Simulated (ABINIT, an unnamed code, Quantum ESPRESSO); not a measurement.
# One crystal, three programs: phonons of W

Tungsten (W), cubic, space group Im3̄m (No. 229), a = 3.154 Å. All runs use PBEsol.

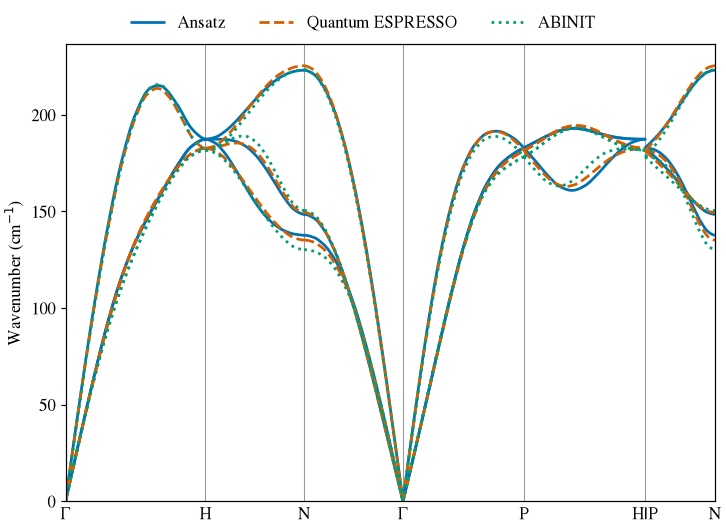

| branch at N | unnamed code (cm⁻¹) | Quantum ESPRESSO (cm⁻¹) | ABINIT (cm⁻¹) |
| --- | --- | --- | --- |
| 1 | 138 | 135 | 130 |
| 2 | 148 | 150 | 150 |
| 3 | 223 | 225 | 224 |

At the labelled points that lie on all the meshes, no frequency differs by more than 7.5 cm⁻¹, or 3.3 % of the highest one. Besides the program, at least the pseudopotentials, the smearing, the cutoffs and the k-point meshes differ between the runs.

Values given without a source come from calculations.

Wall times in the study that this comes from, which may hold more runs than are used here (PBEsol, W, 1 atom), on shared hosts:

| program | run | k-mesh | cutoff | q-mesh | hardware | wall time |
| --- | --- | --- | --- | --- | --- | --- |
| unnamed code | DFPT phonons | 24×24×24 | 420 eV | 4×4×4 | 4 threads of AMD EPYC 9R14 (Zen 4) | 2.8 min |

Each time is that of one step. Some steps read the files of earlier runs, which need not all be listed here.

[This study's Quantum ESPRESSO runs used version 7.5.]
